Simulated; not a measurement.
# V_B (+1) in a 54-atom cell of BP (F-43m), part 2 of 2

One charge state (+1) of a vacancy in BP (F-43m), run in a cell of 54 host atoms with 1 B taken out.

Plane-wave PAW DFT, r2SCAN; relaxation and single points of a defect supercell at fixed charge in a uniform background.

So far: Starting point; Relaxation, r2SCAN.

## 3. Levels and charges at this geometry

Level of this step: plane-wave PAW DFT, r2SCAN; single point of a charged defect supercell on the structure relaxed with r2SCAN.

This run also reports how far each state near the gap is spread.

Input file qp1.point/input.yaml:

```yaml
crystal:
  checkpoint: "../qp1.relax.run"
  host: checkpoint
total_charge: 1
basis:
  ecutwfc: 500
  xc_grid: 2
hamiltonian:
  xc: r2scan
kpoints:
  mp_grid: { grid: [2, 2, 2], shift: [0.5, 0.5, 0.5] }
scf:
  occupations: { method: fixed }
  max_iter: 80
output:
  forces: true
  eigenvalues: true
  charged_corrections:
    epsilon: 9.31
    static_epsilon: 9.42
    defect_position: [0.666667, 0.333333, 0.666667]
  eigenstates: { localisation: true }
  populations: true
checkpoint:
  read: "../qp1.relax.run"
  write: "../qp1.point.run"
  compress: false
  write_wavefunctions: false
  write_every: 100000
```

Started as:

```
> dft run input.yaml --threads 4 --pin off --max-ram 7536MiB --backend cpu --events-out ev --progress --plain --runs-dir out
```

Numbers of over 12 decimals in the logs are rounded to 6 here.

The program printed:

```text
[...]
crystal.checkpoint: the structure is that of <dir>, a `relax` run, at its step 7: its result, under r2scan at a charge of 1 e; 53 atoms read, 0 with a starting moment; crystal.structure_sha256 for this input is
[...]
Crystal: 53 atoms, lattice volume = 630.197 Å³
Basis set: ecut = 500 eV, 16049 PW (Γ), exchange–correlation on 144×144×144 points (8 copies of the dense FFT grid, shifted against one another)
Bands: 159, of which v1, the nominal top of the filled ones, is band 106 counted from 1 (105 counted from 0)
Symmetry: 1 space group operations
[...]
k-points: 4 of 8 (time reversal used)
[...]
SCF iter   1: F=—  HF=-24599.263914 eV  |F-HF|=—  |Δ(HF+E_count)|=         —  Δρ=1.80e-6  dr2=2.09e-8  dr2_τ=3.41e-10  ethr=3.12e-11  ⟨swp⟩=3.0  Hψ=1489  notcnv=0
[...]
SCF iter   2: F=-24599.263914 eV  HF=-24599.263914 eV  |F-HF|=9.51e-9  |Δ(HF+E_count)|=   1.30e-8  Δρ=1.20e-6  dr2=9.44e-9  dr2_τ=1.23e-10  ethr=9.85e-12  ⟨swp⟩=4.0  Hψ=1220  notcnv=0
SCF 1 converged in 2 iterations: F = -24599.263914 eV  dr2 = 9.44e-9
[...]
SCF converged after 2 iterations
Free energy (F): -24599.263914 eV
[...]
Internal energy: -24599.263914 eV  (E = F + TS)
E sigma→0 (E₀):  -24599.263914 eV
Fermi energy:    9.163861 eV
[...]
--- Forces (eV/Å), atoms counted from 1 ---
  atom   1  B      0.00234368     0.00253920     0.00196727
  atom   2  P      0.00027378     0.00159374    -0.00535548
  [... 6 atoms left out ...]
  atom   9  B      0.00063504     0.00150860    -0.00260802
  [... 12 atoms left out ...]
  atom  22  P      0.00452157     0.00800501     0.01452238
  [... 1 atom left out ...]
  atom  24  P     -0.01598338    -0.01013999     0.00235632
  atom  25  B      0.00218886    -0.00004796     0.00245881
  [... 2 atoms left out ...]
  atom  28  P      0.00418970     0.00206396    -0.00746944
  atom  29  B     -0.00204855    -0.00151233    -0.00024861
  [... 5 atoms left out ...]
  atom  35  B     -0.00281648     0.00479824     0.00229021
  [... 4 atoms left out ...]
  atom  40  P      0.00735044    -0.01365910     0.00147824
  [... 4 atoms left out ...]
  atom  45  B      0.00088639    -0.00017935    -0.00254844
  [... 4 atoms left out ...]
  atom  50  B     -0.00031304     0.00433929    -0.00025606
  [... 3 atoms left out ...]
  max |Σ_I F_I| component: 2.85e-3 eV/Å
--- Charged-cell corrections in eV (Makov–Payne, q = +1.000 e, ε = 9.310 of the electrons, 9.420 with the ions) ---
[...]
E_corr1          = +0.260527  (monopole, q²α_M/2εL)
  F Makov-Payne    = n/a  (the rows are of the electrons' constant alone; dft place-levels tells what screens the charge)
[...]
--- Band table (eV) ---
[...]
[... further k-points left out ...]
--- Löwdin populations: 53 sites ---
  site symbol       q [e]
     0      B      3.6792
     1      P      4.2137
  [... 6 atoms left out ...]
     8      B      3.6634
  [... 12 atoms left out ...]
    21      P      4.3958
  [... 1 atom left out ...]
    23      P      4.4169
    24      B      3.6636
  [... 2 atoms left out ...]
    27      P      4.4179
    28      B      3.6675
  [... 5 atoms left out ...]
    34      B      3.6631
  [... 4 atoms left out ...]
    39      P      4.4173
  [... 4 atoms left out ...]
    44      B      3.6672
  [... 4 atoms left out ...]
    49      B      3.6635
  [... 3 atoms left out ...]
  spilling = 0.008471 (of n_electrons = 212.000000)
```

Elapsed: 20 s, on 4 threads of Arm Neoverse V2, shared host; peak memory 2.5 GiB; 78 s of CPU time.

From eigenstates.tsv, first k-point; energies on the run's zero. The participation number counts the atoms that a state is spread over, of 53; bands count from 0.

```csv
spin,band,energy (eV),occupation,participation,largest share on,share
both,100,7.735,2.00,45.3,P42,0.04
both,101,7.736,2.00,45.3,P46,0.04
both,102,7.819,2.00,41.4,P47,0.04
both,103,8.469,2.00,41.0,P28,0.05
both,104,8.469,2.00,41.0,P40,0.04
both,105,9.164,2.00,6.9,P22,0.35
both,106,9.782,0.00,10.5,P24,0.22
both,107,9.782,0.00,10.5,P40,0.25
both,108,11.025,0.00,52.1,P18,0.02
both,109,11.027,0.00,52.1,P8,0.02
both,110,11.037,0.00,51.5,P18,0.03
```

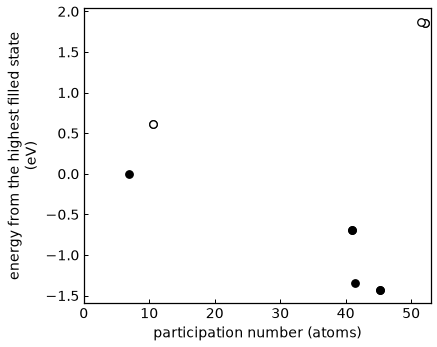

States next to the filling edge at the first k-point: energy against spread. Filled marks are occupied, open marks empty.

Under r2SCAN at the first k-point of a 2×2×2 shifted mesh, the highest filled state is spread over 7 of 53 atoms, and the lowest empty one, 0.62 eV above it, is spread over 11 of 53 atoms.

Valence electrons by atom (Löwdin), nearest atoms first, with the excess over far atoms of the same element, which can also hold differences between inequivalent host sites (the log counts sites from 0):

```csv
atom,distance from the centre (Å),electrons,excess
P28,2.03,4.418,0.199
P40,2.04,4.417,0.199
P24,2.04,4.417,0.198
P22,2.07,4.396,0.177
B50,3.19,3.663,-0.016
B35,3.19,3.663,-0.017
B9,3.19,3.663,-0.016
B45,3.19,3.667,-0.013
```

From the caveats of place-levels on the r2SCAN run of this state at a 2×2×2 shifted mesh, each cut to its opening words:

- charge +1: its alignment with the host at atomic sites is doubtful: the mean over the far sites moves by -0.2032 eV from their farther parts to their nearer, more than [...]

## 4. Outcome

- charge: +1
- total moment: none, the run has no spin polarisation
- energy gained in the first finished relaxation of this state as set up: 1.55 eV, from the randomly displaced start
- largest displacement from the ideal sites: 0.11 Å
- atoms nearest to the centre: P 2.03, P 2.04, P 2.04, P 2.07, B 3.19, B 3.19, B 3.19, B 3.19, B 3.20, B 3.20, B 3.20, B 3.20, B 3.20, B 3.20 Å
- correction by place-levels, image charge and alignment (r2SCAN): -0.08 eV
- highest filled state at the first k-point: spread over 7 of 53 atoms
- lowest empty state at the first k-point: 0.62 eV above it, spread over 11 of 53 atoms

At charge +1 the cell relaxes by 1.55 eV from its start (a figure that depends in part on that start) in its first finished relaxation; after the last one (r2SCAN) atoms stand up to 0.11 Å from the ideal sites; at the first k-point the highest filled state is spread over 7 of 53 atoms and the lowest empty one lies 0.62 eV above it. place-levels (r2SCAN) holds charge +1 at 0 μB (lowest) and 2 μB (0.49 eV over the lowest), and puts (+1/0) at 0.25 eV above the valence top, with a gap of 1.41 eV. The energy fell by 1.552 eV from the randomly displaced start; against the sites as typed, P22 ends farthest off, by 0.11 Å, once the mean shift is taken out. Against a neutral run at the same places, place-levels reads the difference in charge as narrow (1.35 Å where it is widest against the cell, wide from 1.36 Å); the carrier so read can be that of either run. What this leaves open: r2SCAN makes the gap too small and tends to spread out bound carriers.

[Logs are printed without paths, hosts, clocks, repeated set-up lines and the standing remarks that a program may print on its own settings, such as how far it seeks lower states.]

[Hosts, paths, dates, database ids (printed as entryN), source tags and the programs' standing remarks are cut or masked in the printed files.]

[A defect's name tells the site on which it was built; relaxed atoms can leave that site.]

[For some hosts the program warned that the k-mesh of the response run may be too coarse for force constants and the static dielectric constant; such warnings are not shown here.]
